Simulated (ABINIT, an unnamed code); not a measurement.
# Excitons of AlP (F-43m): kernels and approximations, part 2 of 3

Wanted: excitons and ε₂ of AlP (F-43m), with cost.

ABINIT 10.8.3.22 (patched build) and the unnamed code; PBE and many-body steps on it, plane waves. Known limits of the many-body steps: not at the basis limit; coarse k mesh; bindings not settled in the k mesh.

So far. Step 5 (Excitons): The lowest state lies at 3.741 eV, 0.295 eV under the direct gap. Step 6 (Triplet (no exchange term)): The lowest triplet lies at 3.698 eV; without spin-orbit coupling triplets are dark, so no spectrum is read.

The database entry behind the starting cell differs from later determinations by our own check (0.1 to 0.3 % short, probably kX units), so it need not match the best structure at ambient conditions.

### Step 7. Beyond Tamm-Dancoff

Level of this step: Bethe-Salpeter equation on PBE with a scissors shift, plane waves, norm-conserving pseudopotentials (ABINIT).

run.abi

```
acell 3*1.0 Angstrom
rprim 
  -0.000000000000 2.725500000000 2.725500000000
  2.725500000000 -0.000000000000 2.725500000000
  2.725500000000 2.725500000000 -0.000000000000
ntypat 2
znucl 13 15
natom 2
typat 1 2
xred 
  0.000000000000 0.000000000000 0.000000000000
  0.250000000000 0.250000000000 0.250000000000
pp_dirpath "pseudos"
pseudos "Al.upf, P.upf"
ecut 18
ngkpt 4 4 4
nshiftk 1
shiftk 0 0 0
kptopt 1
chksymbreak 0
istwfk *1
occopt 1
irdwfk 1
optdriver 99
bs_calctype 1
mbpt_sciss 0.710 eV
bs_loband 2
nband 6
bs_exchange_term 1
bs_coulomb_term 11
bs_coupling 1
bs_algorithm 1
bs_freq_mesh 0 8 0.05 eV
zcut 0.15 eV
ecuteps 4
ecutwfn 12
inclvkb 2
irdscr 1
indata_prefix "in"
outdata_prefix "out"
tmpdata_prefix "tmp"
```

Command:

```bash
$ abinit run.abi > log
```

Numbers of over 12 decimals in the logs are rounded to 6 here.

The program printed:

```text
.Version 10.8.3.22 of ABINIT. v10.8.2 released Aug 2026.

 Symmetries : space group F-4 3 m (#216); Bravais cF (face-center cubic)
[... echo of the input left out ...]
== DATASET  1 ==================================================================
-   mpi_nproc: 1, omp_nthreads: -1 (-1 if OMP is not activated)

--- !DatasetInfo
iteration_state: {dtset: 1, }
dimensions: {natom: 2, nkpt: 8, mband: 6, nsppol: 1, nspinor: 1, nspden: 1, mpw: 560, }
cutoff_energies: {ecut:  12.0, pawecutdg:  -1.0, }
electrons: {nelect:   8.00000000E+00, charge:   0.00000000E+00, occopt:   1.00000000E+00, tsmear:   1.00000000E-02, }

 Exciton: Calculation of dielectric properties by solving the Bethe-Salpeter equation
 in frequency domain and reciprocal space on a transitions basis set.
 Based on a program developed by L. Reining, V. Olevano, F. Sottile,
 S. Albrecht, and G. Onida. Incorporated in ABINIT by M. Giantomassi.

.Using double precision arithmetic ; gwpc =  8

[... cell and pseudopotentials left out ...]
--------------------------------------------------------------------------------

 ==== K-mesh for the wavefunctions ====
 Number of points in the irreducible wedge :     8
[... list of points left out ...]
 Together with 24 symmetry operations and time-reversal symmetry
 yields    64 points in the full Brillouin Zone.

 ==== Q-mesh for the screening function ====
 Number of points in the irreducible wedge :     8
[... list of points left out ...]
 Together with 24 symmetry operations and time-reversal symmetry
 yields    64 points in the full Brillouin Zone.

 vcoul_init : cutoff-mode = AUXILIARY_FUNCTION
 q-points for optical limit:   1
     1)      0.000010    0.000020    0.000030
 setmesh: FFT mesh size selected  =    18x   18x   18
[...]
q = (  0.000000  0.000000  0.946530) [r.l.u.]
 q = (  0.000000  0.819719  0.819719) [r.l.u.]
 q = (  0.819719  0.000000  0.819719) [r.l.u.]
 q = (  0.819719  0.819719  0.000000) [r.l.u.]
 Number of electrons calculated from density =    7.9998; Expected =    8.0000
 average of density, n =  0.029276
 r_s =    2.0128
 omega_plasma =   16.5049 [eV]

. Writing resonant excitonic Hamiltonian on file out_BSR; file size=   0.00 [Gb].
. Writing coupling excitonic Hamiltonian on file out_BSC; file size=   0.00 [Gb].
. Direct diagonalization of the full excitonic Hamiltonian, Matrix size= 768
. Using LAPACK sequential version to solve FHv = ev with H positive definite.
 First excitonic eigenvalue:    3.75 [eV].
 Last  excitonic eigenvalue:   11.47 [eV].

 GW  direct gap       4.04  0.00 [eV]
 EXC direct gap       3.75  0.00 [eV]
 EXC binding energy   0.29  0.00 [eV]

 Excitonic eigenvalues up to the GW energy gap [eV]
385 (  3.75  0.00)
386 (  3.75  0.00)
387 (  3.75  0.00)
[...]
392 (  4.01  0.00)
393 (  4.01  0.00)

 Macroscopic dielectric function:
 omega [eV] <KS_RPA_nlf>  <GW_RPA_nlf>  <BSE>
   0.0000  10.8830   0.0000   9.4657   0.0000  10.0292  -0.0000
   0.0500  10.8844   0.0085   9.4666   0.0053  10.0304   0.0072
   0.1000  10.8887   0.0171   9.4692   0.0105  10.0340   0.0145
[...]
0.4000  10.9744   0.0696   9.5220   0.0427  10.1066   0.0589
   0.4500  10.9990   0.0787   9.5371   0.0482  10.1274   0.0666

 Writing KS-RPA macroscopic dielectric function without local fields to file: out_RPA_NLF_MDF
 Writing GW-RPA macroscopic dielectric function without local fields to file: out_GW_NLF_MDF
 Writing EXC Macroscopic dielectric function to file: out_EXC_MDF

== END DATASET(S) ==============================================================
================================================================================

 -outvars: echo values of variables after computation  --------
           etotal      0.0000000000E+00
            nband           6
             nkpt           8
          spgroup         216
 [... the other variables as echoed above ...]

 Calculation completed.
```

Numbers from this step:

```yaml
direct_gap_of_the_transition_levels: 4.035 eV
transitions_in_the_window: 384
lowest_state: 3.75 eV
binding_of_the_lowest_state_below_the_direct_gap: 0.2854 eV
coulomb_term_of_one_mesh_cell: 0.2786 eV
```

The binding is 1.0 times the screened Coulomb term of one mesh cell (0.28 eV), so it is not shown settled.

The lowest state lies at 3.750 eV, 0.285 eV under the direct gap.

The ε₂ has structure finer than the step of the table below, so its rows give means over 0.5 eV, whole bins alone (the curve runs from 0 to 7.95 eV). Peaks (eV: height): BSE 4.00: 45.0, 4.80: 32.0; no electron-hole interaction 4.45: 37.0, 5.05: 49.5, 6.25: 13.9; Kohn-Sham, no shift 3.75: 37.1, 4.35: 49.6, 5.55: 13.9.

Mean over the three Cartesian directions of q; broadening 0.15 eV; transition window only. Limits: finite bands, cutoff and mesh; coarse k mesh; exciton not shown settled in the k mesh. Table of ε₂ by photon energy; means over each step:

```csv
photon energy (eV),BSE,no electron-hole interaction,"Kohn-Sham, no shift"
0.5,0.0752,0.0541,0.0887
1.0,0.165,0.116,0.196
1.5,0.291,0.196,0.352
2.0,0.503,0.315,0.627
2.5,0.945,0.518,1.27
3.0,2.29,0.942,4.21
3.5,13.6,2.27,22.6
4.0,37.4,11.6,29.6
4.5,22.5,30.0,37.9
5.0,21.6,38.3,9.21
5.5,5.38,19.1,11.5
6.0,7.66,9.69,3.11
6.5,2.15,7.06,1.87
7.0,1.55,1.77,2.15
7.5,1.84,2.43,1.54
```

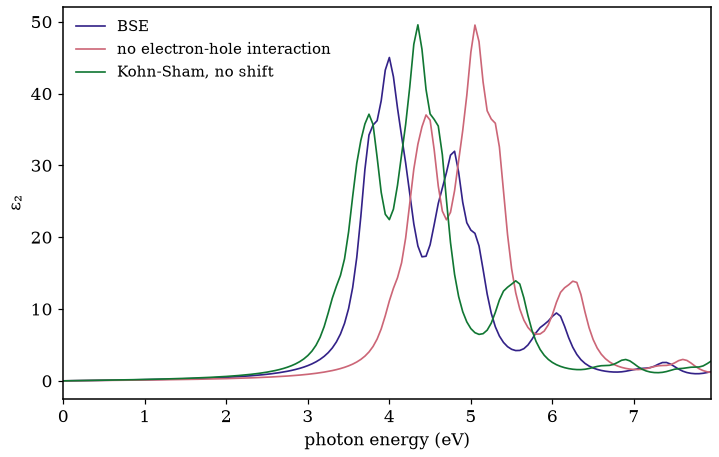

ε₂, plotted against photon energy.

### Step 8. RPA with local fields (no direct term)

Changes to run.abi since step 7:

```diff
@@ -27,8 +27,8 @@
 bs_loband 2
-nband 6
+nband 8
 bs_exchange_term 1
-bs_coulomb_term 11
-bs_coupling 1
-bs_algorithm 1
-bs_freq_mesh 0 8 0.05 eV
+bs_coulomb_term 0
+bs_coupling 0
+bs_algorithm 2
+bs_freq_mesh 0 10 0.1 eV
 zcut 0.15 eV
@@ -38,2 +38,4 @@
 irdscr 1
+bs_haydock_niter 300
+bs_haydock_tol -0.02 0
 indata_prefix "in"
```

Command:

```bash
$ abinit run.abi > log
```

The program printed:

```text
.Version 10.8.3.22 of ABINIT. v10.8.2 released Aug 2026.

 Symmetries : space group F-4 3 m (#216); Bravais cF (face-center cubic)
[... echo of the input left out ...]
== DATASET  1 ==================================================================
-   mpi_nproc: 1, omp_nthreads: -1 (-1 if OMP is not activated)

--- !DatasetInfo
iteration_state: {dtset: 1, }
dimensions: {natom: 2, nkpt: 8, mband: 8, nsppol: 1, nspinor: 1, nspden: 1, mpw: 560, }
cutoff_energies: {ecut:  12.0, pawecutdg:  -1.0, }
[...]
0.1000  11.9236   0.0180  10.3970   0.0111   9.7472   0.0096
   0.2000  11.9415   0.0360  10.4081   0.0224   9.7568   0.0193
[...]
0.8000  12.3134   0.1554  10.6367   0.0942   9.9539   0.0811
   0.9000  12.4239   0.1786  10.7037   0.1076  10.0115   0.0926

== END DATASET(S) ==============================================================
================================================================================

 -outvars: echo values of variables after computation  --------
           etotal      0.0000000000E+00
            nband           8
             nkpt           8
          spgroup         216
 [... the other variables as echoed above ...]

 Calculation completed.
```

Numbers from this step:

```
direct gap of the transition levels : 4.035 eV
transitions in the window           : 768
```

### Step 9. Dielectric constant by perturbation theory

This step: unnamed code; DFT, PBE, linear response to an electric field, plane waves, PAW.

ε∞ sets how strongly the crystal screens. Perturbation theory gives it with local fields and without a sum over empty bands.

input.yaml

```yaml
crystal:
  lattice:
    - [0.0, 2.7255, 2.7255]
    - [2.7255, 0.0, 2.7255]
    - [2.7255, 2.7255, 0.0]
  atoms:
    - { symbol: Al, position: [0.0, 0.0, 0.0] }
    - { symbol: P, position: [0.25, 0.25, 0.25] }
kpoints:
  mp_grid: { grid: [8, 8, 8] }
hamiltonian:
  xc: pbe
scf:
  occupations: { method: fixed }
dielectric: {}
```

Command:

```bash
$ dft run input.yaml --threads 1 --pin off --max-ram 1382MiB --backend cpu --events-out ev --progress --plain --runs-dir out
```

The program printed:

```text
Engine: dft, aarch64-unknown-linux-gnu
Pseudopotentials: kind: paw
Pseudopotential: Al, paw, valence charge 3, recommended cutoff 420 eV (normal), Al.paw
Pseudopotential: P, paw, valence charge 5, recommended cutoff 420 eV (normal), P.paw
Functional definition: PBE
  parameter kappa = 0.804
  parameter beta = 0.066725
  exchange = pbe_x(kappa = kappa, mu = beta*pi^2/3)
  correlation = pbe_c(beta = beta)
[...]
site 0:
         2.22681    0.00000   -0.00000
         0.00000    2.22681    0.00000
        -0.00000    0.00000    2.22681
    site 1:
        -2.22681   -0.00000    0.00000
        -0.00000   -2.22681   -0.00000
         0.00000   -0.00000   -2.22681
  Z* charge neutrality: 4.129e-4 e pre-enforcement
  solved inside a basis spanned on kpoints, on 8×8×8 k-points, its susceptibility summed on 12×12×12: ε∞ is read to err by 2.2e-2, Z* by 7.6e-3 e (field_mesh: kpoints solves on kpoints); Z* is corrected for what the basis lacks
[key lines of the parts left out:]
SCF converged after 7 iterations
Free energy (F): -1294.432648 eV
Fermi energy:    5.092636 eV
```

Run time: 16 s. Hardware: 1 thread; peak memory 0.37 GiB.

The field response gives a mean ε∞ of 8.07, which the model screening below takes as its input.

### Step 10. Model screening

This step: ABINIT 10.8.3.22 (patched build); Bethe-Salpeter equation on PBE with a scissors shift, plane waves, norm-conserving pseudopotentials.

Changes to run.abi since step 8:

```diff
@@ -29,3 +29,3 @@
 bs_exchange_term 1
-bs_coulomb_term 0
+bs_coulomb_term 21
 bs_coupling 0
@@ -37,3 +37,4 @@
 inclvkb 2
-irdscr 1
+mdf_epsinf 8.07
+irdden 1
 bs_haydock_niter 300
```

Command:

```bash
$ abinit run.abi > log
```

The program printed:

```text
.Version 10.8.3.22 of ABINIT. v10.8.2 released Aug 2026.

 Symmetries : space group F-4 3 m (#216); Bravais cF (face-center cubic)
[... echo of the input left out ...]
== DATASET  1 ==================================================================
-   mpi_nproc: 1, omp_nthreads: -1 (-1 if OMP is not activated)

--- !DatasetInfo
iteration_state: {dtset: 1, }
dimensions: {natom: 2, nkpt: 8, mband: 8, nsppol: 1, nspinor: 1, nspden: 1, mpw: 560, }
cutoff_energies: {ecut:  12.0, pawecutdg:  -1.0, }
[...]
0.1000  11.9236   0.0180  10.3970   0.0111  11.3995   0.0159
   0.2000  11.9415   0.0360  10.4081   0.0224  11.4154   0.0320
[...]
0.8000  12.3134   0.1554  10.6367   0.0942  11.7450   0.1373
   0.9000  12.4239   0.1786  10.7037   0.1076  11.8427   0.1576

== END DATASET(S) ==============================================================
================================================================================

 -outvars: echo values of variables after computation  --------
           etotal      0.0000000000E+00
            nband           8
             nkpt           8
          spgroup         216
 [... the other variables as echoed above ...]

 Calculation completed.
```

This step gave:

- direct gap of the transition levels: 4.035 eV
- transitions in the window: 768
- Coulomb term of one mesh cell: 0.3688 eV

The ε₂ has structure finer than the step of the table below, so its rows give means over 0.5 eV, whole bins alone (the curve runs from 0 to 10 eV). Peaks (eV: height): BSE 3.90: 46.0, 4.70: 36.7, 6.00: 17.5; no electron-hole interaction 4.50: 36.5, 5.10: 48.5, 6.30: 23.0; Kohn-Sham, no shift 3.70: 35.9, 4.30: 47.7, 5.60: 22.8.

Mean over the three Cartesian directions of q; broadening 0.15 eV; transition window only. Limits: finite bands, cutoff and mesh; coarse k mesh; exciton not shown settled in the k mesh. ε₂ against photon energy; means over each step:

```csv
photon energy (eV),BSE,no electron-hole interaction,"Kohn-Sham, no shift"
0.5,0.0829,0.0573,0.0934
1.0,0.182,0.123,0.206
1.5,0.321,0.207,0.368
2.0,0.554,0.331,0.653
2.5,1.05,0.542,1.31
3.0,2.62,0.979,4.40
3.5,15.7,2.36,22.5
4.0,37.2,12.0,30.3
4.5,26.7,30.0,38.9
5.0,21.6,39.2,10.8
5.5,6.75,20.6,16.7
6.0,12.4,12.7,4.93
6.5,3.05,11.4,2.35
7.0,2.29,2.40,3.34
7.5,2.96,3.21,2.09
8.0,1.83,2.41,2.49
8.5,2.31,2.45,2.25
9.0,2.19,2.13,2.54
9.5,3.09,2.57,2.75
```

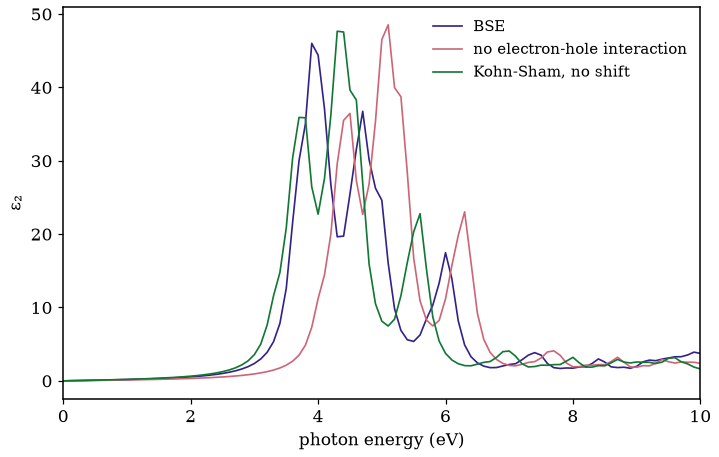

ε₂, plotted against photon energy.

### Step 11. Empty states on the mesh, 6×6×6 mesh, 18 bands

This step: DFT, PBE, plane waves, norm-conserving pseudopotentials.

run.abi

```
acell 3*1.0 Angstrom
rprim 
  -0.000000000000 2.725500000000 2.725500000000
  2.725500000000 -0.000000000000 2.725500000000
  2.725500000000 2.725500000000 -0.000000000000
ntypat 2
znucl 13 15
natom 2
typat 1 2
xred 
  0.000000000000 0.000000000000 0.000000000000
  0.250000000000 0.250000000000 0.250000000000
pp_dirpath "pseudos"
pseudos "Al.upf, P.upf"
ecut 18
ngkpt 6 6 6
nshiftk 1
shiftk 0.11 0.21 0.31
kptopt 3
chksymbreak 0
iscf -2
irdden 1
istwfk *1
nband 18
nbdbuf 4
tolwfr 1e-09
nstep 60
prtvol 0
indata_prefix "in"
outdata_prefix "out"
tmpdata_prefix "tmp"
```

Command:

```bash
$ abinit run.abi > log
```

The program printed:

```text
.Version 10.8.3.22 of ABINIT. v10.8.2 released Aug 2026.

 Symmetries : space group F-4 3 m (#216); Bravais cF (face-center cubic)
[... echo of the input left out ...]
== DATASET  1 ==================================================================
-   mpi_nproc: 1, omp_nthreads: -1 (-1 if OMP is not activated)

--- !DatasetInfo
iteration_state: {dtset: 1, }
dimensions: {natom: 2, nkpt: 216, mband: 18, nsppol: 1, nspinor: 1, nspden: 1, mpw: 1012, }
cutoff_energies: {ecut:  18.0, pawecutdg:  -1.0, }
[...]
-0.28080    0.13604    0.14044    0.14175    0.26990    0.30876    0.31211    0.31332
   0.46028    0.46630    0.52608    0.59312    0.59567    0.60158    0.74756    1.00369
   1.00756    1.01725
 prteigrs : prtvol=0 or 1, do not print more k-points.

== END DATASET(S) ==============================================================
================================================================================

 -outvars: echo values of variables after computation  --------
            nband          18
             nkpt         216
          spgroup         216
 [... the other variables as echoed above ...]

 Calculation completed.
```

Numbers from this step:

* gap: 1.637 eV
* k of the valence top: 0.0183, 0.035, 0.0517
* k of the conduction bottom: 0.0183, -0.465, -0.4483
* least direct gap: 3.487 eV
* k points computed: 216
* lowest point of the top converged band, above the valence top: 12.51 eV

On this mesh the gap is 1.637 eV.

### Step 12. Denser, shifted k mesh (6×6×6)

This step: Bethe-Salpeter equation on PBE with a scissors shift, plane waves, norm-conserving pseudopotentials.

Changes to run.abi since step 11:

```diff
@@ -20,10 +20,23 @@
 chksymbreak 0
-iscf -2
+istwfk *1
+occopt 1
+irdwfk 1
+optdriver 99
+bs_calctype 1
+mbpt_sciss 0.710 eV
+bs_loband 2
+nband 8
+bs_exchange_term 1
+bs_coulomb_term 21
+bs_coupling 0
+bs_algorithm 2
+bs_freq_mesh 0 10 0.1 eV
+zcut 0.15 eV
+ecuteps 3
+ecutwfn 12
+inclvkb 2
+mdf_epsinf 8.07
 irdden 1
-istwfk *1
-nband 18
-nbdbuf 4
-tolwfr 1e-09
-nstep 60
-prtvol 0
+bs_haydock_niter 300
+bs_haydock_tol -0.02 0
 indata_prefix "in"
```

Command:

```bash
$ abinit run.abi > log
```

The program printed:

```text
.Version 10.8.3.22 of ABINIT. v10.8.2 released Aug 2026.

 Symmetries : space group F-4 3 m (#216); Bravais cF (face-center cubic)
[... echo of the input left out ...]
== DATASET  1 ==================================================================
-   mpi_nproc: 1, omp_nthreads: -1 (-1 if OMP is not activated)

--- !DatasetInfo
iteration_state: {dtset: 1, }
dimensions: {natom: 2, nkpt: 216, mband: 8, nsppol: 1, nspinor: 1, nspden: 1, mpw: 555, }
cutoff_energies: {ecut:  12.0, pawecutdg:  -1.0, }
[...]
0.1000   8.8811   0.0107   7.8687   0.0069   8.5796   0.0096
   0.2000   8.8918   0.0215   7.8756   0.0138   8.5892   0.0193
[...]
0.8000   9.1125   0.0915   8.0167   0.0579   8.7875   0.0820
   0.9000   9.1776   0.1049   8.0578   0.0660   8.8458   0.0938

== END DATASET(S) ==============================================================
================================================================================

 -outvars: echo values of variables after computation  --------
           etotal      0.0000000000E+00
            nband           8
             nkpt         216
          spgroup         216
 [... the other variables as echoed above ...]

 Calculation completed.
```

Numbers from this step:

```
direct gap of the transition levels : 4.197 eV
transitions in the window           : 2592
Coulomb term of one mesh cell       : 0.2459 eV
```

### Step 13. Empty states on the mesh, 8×8×8 mesh, 18 bands

This step: DFT, PBE, plane waves, norm-conserving pseudopotentials.

run.abi

```
acell 3*1.0 Angstrom
rprim 
  -0.000000000000 2.725500000000 2.725500000000
  2.725500000000 -0.000000000000 2.725500000000
  2.725500000000 2.725500000000 -0.000000000000
ntypat 2
znucl 13 15
natom 2
typat 1 2
xred 
  0.000000000000 0.000000000000 0.000000000000
  0.250000000000 0.250000000000 0.250000000000
pp_dirpath "pseudos"
pseudos "Al.upf, P.upf"
ecut 18
ngkpt 8 8 8
nshiftk 1
shiftk 0.11 0.21 0.31
kptopt 3
chksymbreak 0
iscf -2
irdden 1
istwfk *1
nband 18
nbdbuf 4
tolwfr 1e-09
nstep 60
prtvol 0
indata_prefix "in"
outdata_prefix "out"
tmpdata_prefix "tmp"
```

Command:

```bash
$ abinit run.abi > log
```

The program printed:

```text
.Version 10.8.3.22 of ABINIT. v10.8.2 released Aug 2026.

 Symmetries : space group F-4 3 m (#216); Bravais cF (face-center cubic)
[... echo of the input left out ...]
== DATASET  1 ==================================================================
-   mpi_nproc: 1, omp_nthreads: -1 (-1 if OMP is not activated)

--- !DatasetInfo
iteration_state: {dtset: 1, }
dimensions: {natom: 2, nkpt: 512, mband: 18, nsppol: 1, nspinor: 1, nspden: 1, mpw: 1014, }
cutoff_energies: {ecut:  18.0, pawecutdg:  -1.0, }
[...]
-0.28115    0.13874    0.14129    0.14204    0.26770    0.30936    0.31126    0.31192
   0.46292    0.46640    0.52431    0.59347    0.59493    0.59835    0.74454    1.01215
   1.01281    1.02439
 prteigrs : prtvol=0 or 1, do not print more k-points.

== END DATASET(S) ==============================================================
================================================================================

 -outvars: echo values of variables after computation  --------
            nband          18
             nkpt         512
          spgroup         216
 [... the other variables as echoed above ...]

 Calculation completed.
```

Numbers from this step:

```
gap                                                           : 1.605 eV
k of the valence top                                          : 0.0138, 0.0263, 0.0388
k of the conduction bottom                                    : 0.0138, -0.4737, -0.4612
least direct gap                                              : 3.419 eV
k points computed                                             : 512
lowest point of the top converged band, above the valence top : 12.42 eV
```

On this mesh the gap is 1.605 eV.

[end of part 2 of 3]

[Paths, hosts, dates, memory and timing lines, banners, echoed tables and standing remarks are left out of the program output.]

[Logs are printed without paths, hosts, clocks, repeated set-up lines and the standing remarks that a program may print on its own settings, such as how far it seeks lower states.]

[Runs of the session that timed out or met a known fault of the program may be left out.]

[Hosts, paths, dates, database ids (printed as entryN), source tags and the programs' standing remarks are cut or masked in the printed files.]

[G0W0 gaps are taken among the corrected bands and points alone; a level outside them can change the order at an edge.]

[Where the unnamed code stands beside ABINIT at settings called matched, ABINIT's density can come from a denser mesh and the files from another edition; pairs whose starting gaps differed by over 0.03 eV were left out, so agreement reads better than it is.]
